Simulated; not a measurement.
# Magnetic couplings in KNiF₃

KNiF₃ in the cubic space group Pm3̄m, with a = 4.000 Å. The couplings belong to the antiferromagnetic state, computed with LDA+U (a plane-wave cutoff of 420 eV and 4 × 8 × 8 k-points for the magnetic cell of 10 atoms), with U = 4.8 eV on Ni d; the moments are 1.67 μB on Ni, counted near the atoms alone. They come from small turns of the moments, whose directions were held while everything else could respond. J is defined by E = −Σ J(ij) e(i)·e(j), with unit vectors along the moments and each pair counted twice, so positive values favour parallel moments.

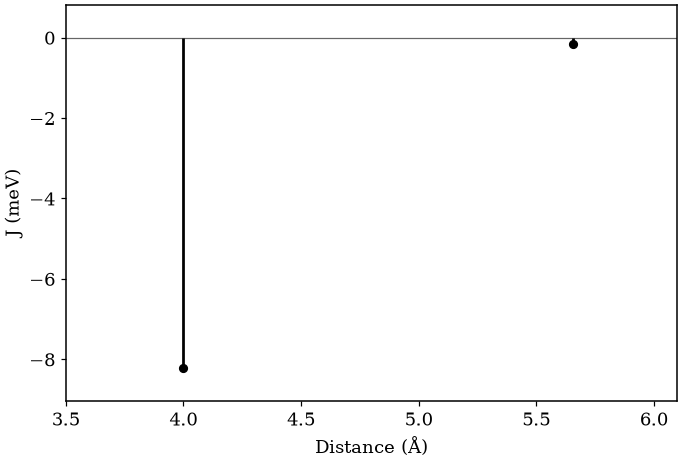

Pairs Ni–Ni at 4.00 Å (6 neighbours) have the strongest coupling: −8.21 meV, which favours antiparallel moments. No pair farther apart than 4.00 Å has more than a tenth of the largest coupling. As a check, the couplings were set against total energies of other collinear orders: the costliest of the three lies 107.8 meV a magnetic atom above this state in self-consistent runs, and 98.6 meV by the couplings. The measured Néel temperature is about 245 K (arXiv:2110.13026).

What the underlying runs cost (LDA+U, spin-polarised, KNiF3, cutoff 420 eV), all on 4 threads of Arm Neoverse V2, shared host:

| run | atoms | k-mesh | wall time |
| --- | --- | --- | --- |
| SCF | 5 | 8×8×8 | 8.2 s |
| SCF | 10 | 8×4×8 | 11 s |
| SCF | 10 | 8×8×4 | 10 s |
| SCF, exchange couplings and bands, from a saved state | 10 | 4×8×8 | 3 min |

Each time is that of one step. Some steps read the files of earlier runs, which need not all be listed here.
